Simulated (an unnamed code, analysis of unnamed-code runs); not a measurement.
# The vacancy V_H in MgH2 (P4_2/mnm) at charge 0

Aim: the structure, spin and electronic states of V_H in MgH2 (P4_2/mnm) with charge 0. The model is a cell of 72 host atoms with 1 H taken out.

Main program and level: unnamed code; plane-wave PAW DFT, r2SCAN; relaxation and single points of a defect supercell.

## (1) Starting point

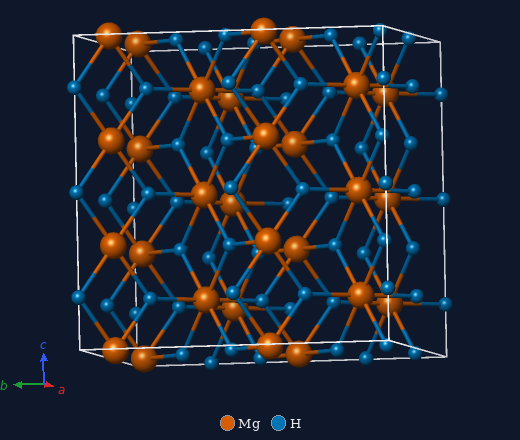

The cell as given, from a free direction (magnesium orange, hydrogen blue). Bonds to atoms that aren't drawn are left out. Some periodic images of atoms are drawn too.

The cell holds 71 atoms: 24 Mg and 47 H. Its edges and angles: a = 8.970 Å, b = 8.970 Å, c = 8.990 Å, α = 90.0°, β = 90.0°, γ = 90.0°. It derives from MgH2 (space group P4_2/mnm). Nearest the centre at fractional (0.402, 0.598, 0.500): Mg25 at 1.93 Å, Mg67 at 1.94 Å, Mg61 at 1.94 Å, H47 at 2.48 Å, H34 at 2.74 Å, H32 at 2.74 Å, H27 at 2.74 Å, H28 at 2.74 Å.

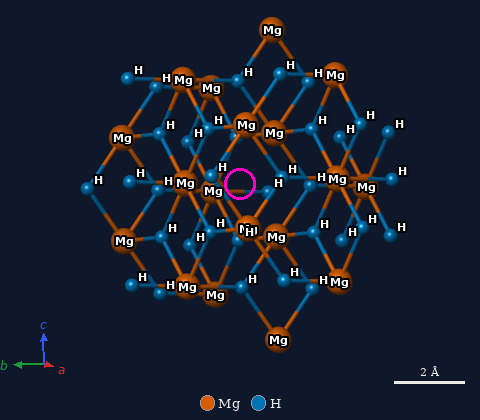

The atoms within 5 Å of the centre. A ring marks the centre wherever it is empty.

Structure file:

```xyz
71
Lattice="8.9700 0.0000 0.0000 0.0000 8.9700 0.0000 0.0000 0.0000 8.9896" Properties=species:S:1:pos:R:3 pbc="T T T"
Mg    2.2425    2.2425    1.4983
Mg    0.0000    0.0000    0.0000
H     3.1188    3.1188    0.0000
H     3.6087    0.8763    1.4983
H     1.3662    1.3662    0.0000
H     0.8763    3.6087    1.4983
Mg    2.2425    2.2425    4.4948
Mg    0.0000    0.0000    2.9965
H     3.1188    3.1188    2.9965
H     3.6087    0.8763    4.4948
H     1.3662    1.3662    2.9965
H     0.8763    3.6087    4.4948
Mg    2.2425    2.2425    7.4914
Mg    0.0000    0.0000    5.9931
H     3.1188    3.1188    5.9931
H     3.6087    0.8763    7.4914
H     1.3662    1.3662    5.9931
H     0.8763    3.6087    7.4914
Mg    2.2425    6.7275    1.4983
Mg    0.0000    4.4850    0.0000
H     3.1188    7.6038    0.0000
H     3.6087    5.3613    1.4983
H     1.3662    5.8512    0.0000
H     0.8763    8.0937    1.4983
Mg    2.2425    6.7275    4.4948
Mg    0.0000    4.4850    2.9965
H     3.1188    7.6038    2.9965
H     1.3662    5.8512    2.9965
H     0.8763    8.0937    4.4948
Mg    2.2425    6.7275    7.4914
Mg    0.0000    4.4850    5.9931
H     3.1188    7.6038    5.9931
H     3.6087    5.3613    7.4914
H     1.3662    5.8512    5.9931
H     0.8763    8.0937    7.4914
Mg    6.7275    2.2425    1.4983
Mg    4.4850    0.0000    0.0000
H     7.6038    3.1188    0.0000
H     8.0937    0.8763    1.4983
H     5.8512    1.3662    0.0000
H     5.3613    3.6087    1.4983
Mg    6.7275    2.2425    4.4948
Mg    4.4850    0.0000    2.9965
H     7.6038    3.1188    2.9965
H     8.0937    0.8763    4.4948
H     5.8512    1.3662    2.9965
H     5.3613    3.6087    4.4948
Mg    6.7275    2.2425    7.4914
Mg    4.4850    0.0000    5.9931
H     7.6038    3.1188    5.9931
H     8.0937    0.8763    7.4914
H     5.8512    1.3662    5.9931
H     5.3613    3.6087    7.4914
Mg    6.7275    6.7275    1.4983
Mg    4.4850    4.4850    0.0000
H     7.6038    7.6038    0.0000
H     8.0937    5.3613    1.4983
H     5.8512    5.8512    0.0000
H     5.3613    8.0937    1.4983
Mg    6.7275    6.7275    4.4948
Mg    4.4850    4.4850    2.9965
H     7.6038    7.6038    2.9965
H     8.0937    5.3613    4.4948
H     5.8512    5.8512    2.9965
H     5.3613    8.0937    4.4948
Mg    6.7275    6.7275    7.4914
Mg    4.4850    4.4850    5.9931
H     7.6038    7.6038    5.9931
H     8.0937    5.3613    7.4914
H     5.8512    5.8512    5.9931
H     5.3613    8.0937    7.4914
```

Screening for the image-charge correction: ε∞ = (4.16, 4.16, 4.21), ε0 = (11.89, 11.89, 8.50), from a response run on this crystal (DFPT, PBEsol) at that run's own cell.

The cell's shortest repeat is 9.0 Å.

Spin is on, and the cell's moment is fixed at 1 μB.

## (2) Geometry, r2SCAN

Random displacements of about 0.05 Å break the site symmetry at the start, so that the relaxation can reach a distorted minimum if there is one. Forces are taken at the zone centre alone. The electron count is odd, so at least one spin is unpaired; this run locks the moment at 1 μB.

q0_M1.relax_smeared/input.yaml reads:

```yaml
crystal:
  lattice:
    - [4.48500494, 0.0, 0.0]
    - [0.0, 4.48500494, 0.0]
    - [0.0, 0.0, 2.99654123]
  atoms:
    - { symbol: Mg, position: [0.5, 0.5, 0.5] }
    - { symbol: Mg, position: [0.0, 0.0, 0.0] }
    - { symbol: H, position: [0.69539218, 0.69539218, 0.0] }
    - { symbol: H, position: [0.80460782, 0.19539218, 0.5] }
    - { symbol: H, position: [0.30460782, 0.30460782, 0.0] }
    - { symbol: H, position: [0.19539218, 0.80460782, 0.5] }
  supercell: [2, 2, 3]
  defects: [{ vacancy: 27 }]
basis:
  ecutwfc: 500
  xc_grid: 2
hamiltonian:
  xc: r2scan
kpoints:
  mp_grid: { grid: [1, 1, 1] }
magnetization:
  spin_polarized: true
  initial_magnetization: 1
  spin_locking: { lock_magnetization: hard }
scf:
  occupations: { method: fermi_dirac, width: 0.01 }
  max_iter: 80
output:
  forces: true
  charged_corrections: { epsilon: [4.16, 4.16, 4.21], static_epsilon: [11.89, 11.89, 8.5] }
relax:
  f_tol: 0.01
  max_steps: 80
  random_displacement: { amplitude: 0.05, seed: 8 }
checkpoint:
  write: "../q0_M1.relax_smeared.run"
  compress: false
  write_wavefunctions: true
  write_every: 100000
```

Started as:

```sh
dft run input.yaml --threads 4 --pin off --max-ram 7536MiB --backend cpu --events-out ev --progress --plain --runs-dir out
```

Numbers of over 12 decimals in the logs are rounded to 6 here.

The program printed:

```text
[... repeated set-up lines and file paths are left out, and long positions are rounded to six places ...]
Warning: This run holds its total moment fixed (magnetization.spin_locking.lock_magnetization: hard) and mixes its density by anderson or broyden (scf.mixing.algorithm, typed or taken by auto). [...]
Engine: dft, aarch64-unknown-linux-gnu
Pseudopotentials: kind: paw
Pseudopotential: Mg, paw, valence charge 10, recommended cutoff 500 eV (meta_gga), Mg.paw
Pseudopotential: H, paw, valence charge 1, recommended cutoff 500 eV (meta_gga), H.paw
Functional definition: r2SCAN
  parameter k0 = 0.174
  parameter k1 = 0.065
  parameter a1 = 4.9479
  exchange = r2scan_x(k0 = k0, k1 = k1, a1 = a1)
  correlation = r2scan_c
Crystal: 71 atoms, lattice volume = 723.315 Å³
Basis set: ecut = 500 eV, 18333 PW (Γ), exchange–correlation on 144×144×144 points (8 copies of the dense FFT grid, shifted against one another)
Bands: 215, of which v1, the nominal top of the filled ones, is band 144 counted from 1 (143 counted from 0)
Symmetry: 1 space group operations
k-points: 1
Non-local potential: Mg, projectors of the file, l = 0: 3, l = 1: 2, l = 2: 1
Non-local potential: H, projectors of the file, l = 0: 2, l = 1: 1
PAW form: soft (Blöchl's): semilocal exchange-correlation on the pseudo side does not see the compensation charge
PAW frozen core: Mg, regenerated for the run's functional (the file was generated under x = pbe(κ = 0.804, μ = 0.219515), c = pbe(β = 0.066725))
PAW one-centre angular grid: Mg, 302 points (default); XC on 224 Gauss nodes
PAW one-centre angular grid: H, 302 points (default); XC on 160 Gauss nodes
Initial density: superposition of atomic densities (chi_scale 0.1, normalization cell, long waves kept (reshape's long-wave potential 0.02 eV rms))
Starting moments: Σ|m| = 1 μB on 71 of 71 sites
Initial wavefunctions: pseudopotential atomic-orbital guess
Functional: x = r2scan, c = r2scan; τ floored in thin density (d = 2e-4 eV/Å³)
SCF iter   1: F=—  HF=-47005.832973 eV  |F-HF|=—  |Δ(HF+E_count)|=         —  Δρ=4.06e-2 (↑4.03e-2 ↓4.06e-2)  dr2=4.29e1  dr2_τ=6.59e-2  dr2_m=4.76e-2  M=1.000 μB ∫|m|=1.039 μB  β_m=1.20  ethr=3.10e-3  ⟨swp⟩=6.0  Hψ=1696  notcnv=0  defer=30
preconditioner: auto → Resta (q_TF=auto, 2.339 Å⁻¹)  ε∞=2.4  [insulator: Δε(μ)=1.376 eV  Ē_g=11.306 eV  σ=0.010 eV  W_gap=1.00  n_scr=170 (ndim 8)  ℏωp=13.5 eV  f_vac=0.000  D(μ)=0.00/eV (n_scr^D=0)  ε∞_Penn≈2.4]
spin=Collinear: Resta preconditioning applied to the charge; magnetization (m = ρ↑ − ρ↓) channel mixes plain (no charge-response kernel on spin).
SCF iter   2: F=—  HF=-47003.107332 eV  |F-HF|=—  |Δ(HF+E_count)|=    2.73e0  Δρ=2.89e-2 (↑2.87e-2 ↓2.89e-2)  dr2=2.26e1  dr2_τ=7.60e-2  dr2_m=1.03e-3  M=1.000 μB ∫|m|=1.107 μB  β_m=1.20  ethr=3.10e-3  ⟨swp⟩=2.0  Hψ=507  notcnv=0  defer=133  κ⁻¹=1.0e0(r=1)
SCF iter   3: F=—  HF=-46999.100313 eV  |F-HF|=—  |Δ(HF+E_count)|=    4.01e0  Δρ=5.19e-3 (↑4.61e-3 ↓5.19e-3)  dr2=2.32e-1  dr2_τ=1.93e-2  dr2_m=6.43e-3  M=1.000 μB ∫|m|=1.150 μB  β_m=1.20  ethr=3.10e-3  ⟨swp⟩=4.5  Hψ=512  notcnv=0  defer=135  κ⁻¹=4.0e-3(r=2)
SCF iter   4: F=—  HF=-46999.289536 eV  |F-HF|=—  |Δ(HF+E_count)|=   1.89e-1  Δρ=3.31e-3 (↑3.31e-3 ↓3.23e-3)  dr2=1.20e-1  dr2_τ=4.32e-3  dr2_m=4.95e-4  M=1.000 μB ∫|m|=1.107 μB  β_m=1.20  ethr=8.08e-5  ⟨swp⟩=3.0  Hψ=502  notcnv=0  defer=133  κ⁻¹=1.3e-3(r=3)
SCF iter   5: F=—  HF=-46999.417913 eV  |F-HF|=—  |Δ(HF+E_count)|=   1.28e-1  Δρ=1.17e-3 (↑1.17e-3 ↓1.17e-3)  dr2=1.53e-2  dr2_τ=4.60e-4  dr2_m=6.14e-4  M=1.000 μB ∫|m|=1.086 μB  β_m=1.20  ethr=4.19e-5  ⟨swp⟩=4.5  Hψ=512  notcnv=0  defer=133  κ⁻¹=5.0e-4(r=4)
SCF iter   6: F=—  HF=-46999.437388 eV  |F-HF|=—  |Δ(HF+E_count)|=   1.95e-2  Δρ=2.51e-4 (↑2.24e-4 ↓2.51e-4)  dr2=9.26e-4  dr2_τ=1.21e-5  dr2_m=2.17e-5  M=1.000 μB ∫|m|=1.087 μB  β_m=1.20  ethr=5.32e-6  ⟨swp⟩=3.0  Hψ=505  notcnv=0  defer=133  κ⁻¹=4.0e-5(r=5)
SCF iter   7: F=—  HF=-46999.437899 eV  |F-HF|=—  |Δ(HF+E_count)|=   5.11e-4  Δρ=1.14e-4 (↑1.14e-4 ↓1.05e-4)  dr2=2.36e-4  dr2_τ=2.75e-6  dr2_m=2.51e-6  M=1.000 μB ∫|m|=1.090 μB  β_m=1.20  ethr=3.23e-7  ⟨swp⟩=2.0  Hψ=589  notcnv=0  defer=133  κ⁻¹=7.2e-6(r=6)
SCF iter   8: F=—  HF=-46999.437977 eV  |F-HF|=—  |Δ(HF+E_count)|=   7.77e-5  Δρ=4.10e-5 (↑3.96e-5 ↓4.10e-5)  dr2=2.89e-5  dr2_τ=6.56e-7  dr2_m=6.49e-7  M=1.000 μB ∫|m|=1.090 μB  β_m=1.20  ethr=8.23e-8  ⟨swp⟩=2.0  Hψ=585  notcnv=0  defer=133  κ⁻¹=9.5e-7(r=7)
SCF iter   9: F=—  HF=-46999.438015 eV  |F-HF|=—  |Δ(HF+E_count)|=   3.86e-5  Δρ=2.41e-5 (↑2.35e-5 ↓2.41e-5)  dr2=1.09e-5  dr2_τ=1.84e-7  dr2_m=3.69e-8  M=1.000 μB ∫|m|=1.089 μB  β_m=1.20  ethr=1.01e-8  ⟨swp⟩=2.0  Hψ=393  notcnv=0  defer=133  κ⁻¹=1.2e-7(r=8)
SCF iter  10: F=—  HF=-46999.438026 eV  |F-HF|=—  |Δ(HF+E_count)|=   1.12e-5  Δρ=8.63e-6 (↑8.40e-6 ↓8.63e-6)  dr2=1.39e-6  dr2_τ=1.87e-8  dr2_m=7.69e-8  M=1.000 μB ∫|m|=1.089 μB  β_m=1.20  ethr=8.71e-10  ⟨swp⟩=2.0  Hψ=1214  notcnv=0  κ⁻¹=4.1e-8(r=8)
SCF iter  11: F=—  HF=-46999.438027 eV  |F-HF|=—  |Δ(HF+E_count)|=   6.57e-7  Δρ=3.14e-6 (↑2.93e-6 ↓3.14e-6)  dr2=1.84e-7  dr2_τ=1.33e-9  dr2_m=8.40e-9  M=1.000 μB ∫|m|=1.089 μB  β_m=1.20  ethr=4.86e-10  ⟨swp⟩=3.5  Hψ=874  notcnv=0  κ⁻¹=2.2e-6(r=8)
SCF iter  12: F=-46999.438027 eV  HF=-46999.438027 eV  |F-HF|=6.90e-8  |Δ(HF+E_count)|=   3.04e-8  Δρ=1.88e-6 (↑1.88e-6 ↓1.77e-6)  dr2=5.45e-8  dr2_τ=8.66e-10  dr2_m=5.72e-10  M=1.000 μB ∫|m|=1.089 μB  ethr=6.41e-11  ⟨swp⟩=3.0  Hψ=757  notcnv=0
SCF 1 converged in 12 iterations: F = -46999.438027 eV  dr2 = 5.45e-8
  greatest PAW one-centre occupation: 1.000 electrons in one spin orbital (limit 2), on the Mg atom at site 60 (counted from 0), in its partial waves of l = 0
relax step   1: F+E_penalty+E_count = -46999.43802715 eV  Δ(F+E_penalty+E_count) = +0.000e0 eV  max|allowed force component| = 4.776e-1 eV/Å  Δτ_max = 0.0000 Å  (12 SCF iters, dr2 threshold 2.50e-6 eV, accepted)
[... the SCF cycles and remarks between the steps are left out from here to the last step ...]
relax step   2: F+E_penalty+E_count = -46999.49553363 eV  Δ(F+E_penalty+E_count) = -5.751e-2 eV  max|allowed force component| = 4.517e-1 eV/Å  Δτ_max = 0.1381 Å  (9 SCF iters, dr2 threshold 1.43e-5 eV, accepted)
relax step   3: F+E_penalty+E_count = -46999.83611894 eV  Δ(F+E_penalty+E_count) = -3.406e-1 eV  max|allowed force component| = 2.131e-2 eV/Å  Δτ_max = 0.0997 Å  (8 SCF iters, dr2 threshold 1.28e-5 eV, accepted)
relax step   4: F+E_penalty+E_count = -46999.83611912 eV  Δ(F+E_penalty+E_count) = -1.791e-7 eV  max|allowed force component| = 2.125e-2 eV/Å  Δτ_max = 0.0000 Å  (5 SCF iters, accepted)
SCF iter   1: F=—  HF=-46999.835091 eV  |F-HF|=—  |Δ(HF+E_count)|=         —  Δρ=2.72e-4 (↑2.72e-4 ↓2.71e-4)  dr2=1.62e-3  dr2_τ=3.32e-4  dr2_m=2.30e-6  M=1.000 μB ∫|m|=1.091 μB  β_m=1.20  ethr=7.45e-6  ⟨swp⟩=6.0  Hψ=1023  notcnv=0  defer=132
SCF iter   2: F=—  HF=-46999.836949 eV  |F-HF|=—  |Δ(HF+E_count)|=   1.86e-3  Δρ=1.96e-4 (↑1.94e-4 ↓1.96e-4)  dr2=8.87e-4  dr2_τ=1.90e-6  dr2_m=1.34e-7  M=1.000 μB ∫|m|=1.090 μB  β_m=1.20  ethr=5.66e-7  ⟨swp⟩=2.0  Hψ=792  notcnv=0  defer=132  κ⁻¹=1.0e0(r=1)
SCF iter   3: F=—  HF=-46999.836854 eV  |F-HF|=—  |Δ(HF+E_count)|=   9.46e-5  Δρ=7.32e-5 (↑7.32e-5 ↓7.12e-5)  dr2=1.29e-4  dr2_τ=3.06e-7  dr2_m=2.04e-7  M=1.000 μB ∫|m|=1.090 μB  β_m=1.20  ethr=3.09e-7  ⟨swp⟩=2.0  Hψ=372  notcnv=0  defer=132  κ⁻¹=3.1e-1(r=2)
SCF iter   4: F=—  HF=-46999.836845 eV  |F-HF|=—  |Δ(HF+E_count)|=   8.73e-6  Δρ=1.49e-5 (↑1.49e-5 ↓1.32e-5)  dr2=7.28e-6  dr2_τ=1.81e-8  dr2_m=4.63e-8  M=1.000 μB ∫|m|=1.090 μB  β_m=1.20  ethr=4.49e-8  ⟨swp⟩=2.0  Hψ=391  notcnv=0  defer=132  κ⁻¹=2.7e-3(r=3)
SCF iter   5: F=—  HF=-46999.837208 eV  |F-HF|=—  |Δ(HF+E_count)|=   3.62e-4  Δρ=9.18e-6 (↑6.21e-6 ↓9.18e-6)  dr2=1.30e-6  dr2_τ=6.23e-9  dr2_m=7.05e-8  M=1.000 μB ∫|m|=1.090 μB  β_m=1.20  ethr=2.54e-9  ⟨swp⟩=2.0  Hψ=391  notcnv=0  defer=132  κ⁻¹=1.5e-3(r=4)
SCF iter   6: F=—  HF=-46999.837208 eV  |F-HF|=—  |Δ(HF+E_count)|=   5.57e-7  Δρ=3.62e-6 (↑3.62e-6 ↓3.05e-6)  dr2=1.60e-7  dr2_τ=1.38e-9  dr2_m=6.03e-9  M=1.000 μB ∫|m|=1.090 μB  β_m=1.20  ethr=4.54e-10  ⟨swp⟩=2.0  Hψ=392  notcnv=0  defer=132  κ⁻¹=2.1e-4(r=5)
SCF iter   7: F=-46999.837208 eV  HF=-46999.837208 eV  |F-HF|=4.55e-8  |Δ(HF+E_count)|=   1.48e-7  Δρ=1.79e-6 (↑1.68e-6 ↓1.79e-6)  dr2=6.11e-8  dr2_τ=4.23e-10  dr2_m=1.90e-10  M=1.000 μB ∫|m|=1.090 μB  ethr=3.48e-11  ⟨swp⟩=4.0  Hψ=1012  notcnv=0
SCF 5 converged in 7 iterations: F = -46999.837208 eV  dr2 = 6.11e-8
relax step   5: F+E_penalty+E_count = -46999.83720830 eV  Δ(F+E_penalty+E_count) = -1.089e-3 eV  max|allowed force component| = 1.738e-3 eV/Å  Δτ_max = 0.0091 Å  (7 SCF iters, accepted)
NSCF: frozen V_eff on 1 k-points
the band table was solved once a step of the walk had ended and its energy, with any forces and stress, was formed, with the checks that follow a solve (1989 applications of the Hamiltonian). They found nothing against the state; [...]
iter 1 solved again at ethr=2.13e-11 eV; its pass at ethr=3.10e-3 eV (dr2=6.11e-8 eV) is discarded
SCF iter   1: F=—  HF=-46999.837208 eV  |F-HF|=—  |Δ(HF+E_count)|=         —  Δρ=1.79e-6 (↑1.68e-6 ↓1.79e-6)  dr2=6.11e-8  dr2_τ=4.22e-10  dr2_m=1.90e-10  M=1.000 μB ∫|m|=1.090 μB  β_m=1.20  ethr=2.13e-11  ⟨swp⟩=1.0  Hψ=1200  notcnv=0
SCF iter   2: F=-46999.837208 eV  HF=-46999.837208 eV  |F-HF|=2.98e-8  |Δ(HF+E_count)|=   2.34e-8  Δρ=1.29e-6 (↑1.29e-6 ↓1.27e-6)  dr2=3.36e-8  dr2_τ=2.22e-10  dr2_m=1.25e-11  M=1.000 μB ∫|m|=1.090 μB  ethr=2.13e-11  ⟨swp⟩=2.5  Hψ=726  notcnv=0
SCF 6 converged in 2 iterations: F = -46999.837208 eV  dr2 = 3.36e-8
NSCF: frozen V_eff on 1 k-points
the band table was solved once a step of the walk had ended and its energy, with any forces and stress, was formed, with the checks that follow a solve (1435 applications of the Hamiltonian). They found nothing against the state; [...]
SCF converged after 2 iterations
Stability not checked: this state was not tested for a lower state beside it, because the mixer in use, unlike msr1, does not test its closes by its own steps (another_mixer; see scf.mixing.algorithm and scf.lower_state_search)
Magnetization: 1.0000 μB (144.0000 up, 143.0000 down)
Absolute magnetization: 1.0893 μB (∫|ρ↑−ρ↓|, with the PAW one-centre terms)
Spin contamination: 0.0025 ħ² per cell (⟨S²⟩ above its minimum at these occupations)
Per-site moments (μB) at R_I (Å): [(0.000875717, 0.797471), (0.000340658, 0.796475), (0.00184306, 0.799382), [... 68 left out ...]
Free energy (F): -46999.837208 eV
Harris-Foulkes:  -46999.837208 eV  (|F-HF|=2.98e-8)
Internal energy: -46999.837208 eV  (E = F + TS)
E sigma→0 (E₀):  -46999.837208 eV
Fermi energy:    4.889176 (↑ 5.470932, ↓ 3.463224) eV
--- Per-component energies (eV) ---
  E_band       = -9357.103947
  E_kinetic    = 2490.608957
  E_local      = -41328.379399  (includes V_loc(G=0)·N_el)
  E_nonlocal   = 2360.583321
  E_hartree    = 14833.159484
  E_xc         = -1099.246051
  E_vxc        = -1561.218548  (∫ρ·V_xc dr)
  E_paw        = -7133.971359  (= ΣΔE_a)
  E_vpaw       = -1069.897813  (= ΣTr[D̂ρ^β])
  E_aug_tail   = -0.022585  (compensation charges beyond the density's cutoff)
  E_vtau       = 84.902754  (kinetic-family band-sum trace: ∫τ·v_τ [+ j·A + Jᵃ·Aᵃ] dr)
  E_ewald      = -17121.940582
  E_core_change = -0.628996  (= ΣΔE_core)
  E_smearing   = -0.000000  (= −TS)
  E_closure    = 0.000000  (closes the sum)
  Σ components = -46999.837208   (vs F -46999.837208, Δ=0.00e0)
--- Forces (eV/Å), atoms counted from 1 ---
  atom   1  Mg    -0.00021036    -0.00026805     0.00005486
  atom   2  Mg     0.00098334    -0.00079827    -0.00029807
  [... 6 atoms left out ...]
  atom   9  H      0.00053917     0.00011737    -0.00001866
  [... 5 atoms left out ...]
  atom  15  H     -0.00034624     0.00027597    -0.00053621
  [... 9 atoms left out ...]
  atom  25  Mg     0.00085787    -0.00142747    -0.00002956
  [... 1 atom left out ...]
  atom  27  H      0.00044880     0.00014163    -0.00080831
  atom  28  H      0.00014408    -0.00040097    -0.00026887
  [... 3 atoms left out ...]
  atom  32  H      0.00033195     0.00042150     0.00086994
  [... 1 atom left out ...]
  atom  34  H     -0.00009611    -0.00043782     0.00051248
  [... 12 atoms left out ...]
  atom  47  H     -0.00156823     0.00052236    -0.00000687
  [... 13 atoms left out ...]
  atom  61  Mg    -0.00028198     0.00049939    -0.00111016
  [... 5 atoms left out ...]
  atom  67  Mg    -0.00096937     0.00113732     0.00108406
  [... 4 atoms left out ...]
  max |Σ_I F_I| component: 1.22e-2 eV/Å
--- Band table (eV) ---
  k-point 0 ↑: bands = ["-74.7077", "-74.6699", "-74.6687", "-74.6425", [... 207 left out ...] "14.4899", "14.4907", "14.5196", "14.5259"]
  k-point 0 ↓: bands = ["-74.6937", "-74.6547", "-74.6537", "-74.6403", [... 207 left out ...] "14.5060", "14.5168", "14.5353", "14.5638"]
--- Relaxed structure (5 steps of the walk, 5 accepted, 0 SCFs on fresh bases) ---
  F+E_penalty+E_count = -46999.83720830 eV   max|allowed force component| = 1.738e-3 eV/Å
  atoms:
    - { symbol: Mg, position: [0.248969, 0.249746, 0.166245] }
    - { symbol: Mg, position: [-0.000217, -0.000182, -0.000276] }
    [... 6 atoms left out ...]
    - { symbol: H, position: [0.346116, 0.348542, 0.332489] }
    [... 5 atoms left out ...]
    - { symbol: H, position: [0.346177, 0.348504, 0.666951] }
    [... 9 atoms left out ...]
    - { symbol: Mg, position: [0.249507, 0.750120, 0.499709] }
    [... 1 atom left out ...]
    - { symbol: H, position: [0.347760, 0.847113, 0.333424] }
    - { symbol: H, position: [0.152496, 0.651864, 0.333402] }
    [... 3 atoms left out ...]
    - { symbol: H, position: [0.347761, 0.847097, 0.666005] }
    [... 1 atom left out ...]
    - { symbol: H, position: [0.152508, 0.651853, 0.665993] }
    [... 12 atoms left out ...]
    - { symbol: H, position: [0.595394, 0.404318, 0.499698] }
    [... 13 atoms left out ...]
    - { symbol: Mg, position: [0.499446, 0.500181, 0.331419] }
    [... 5 atoms left out ...]
    - { symbol: Mg, position: [0.499494, 0.500140, 0.668011] }
    [... 4 atoms left out ...]
```

Elapsed: 85 s, on 4 threads of Arm Neoverse V2, shared host; peak memory 1.7 GiB; 5.6 min of CPU time.

(Part 1 of 2 ends here.)

[Logs are printed without paths, hosts, clocks, repeated set-up lines and the standing remarks that a program may print on its own settings, such as how far it seeks lower states.]

[Hosts, paths, dates, database ids (printed as entryN), source tags and the programs' standing remarks are cut or masked in the printed files.]

[A defect's name tells the site on which it was built; relaxed atoms can leave that site.]

[For some hosts the program warned that the k-mesh of the response run may be too coarse for force constants and the static dielectric constant; such warnings are not shown here.]
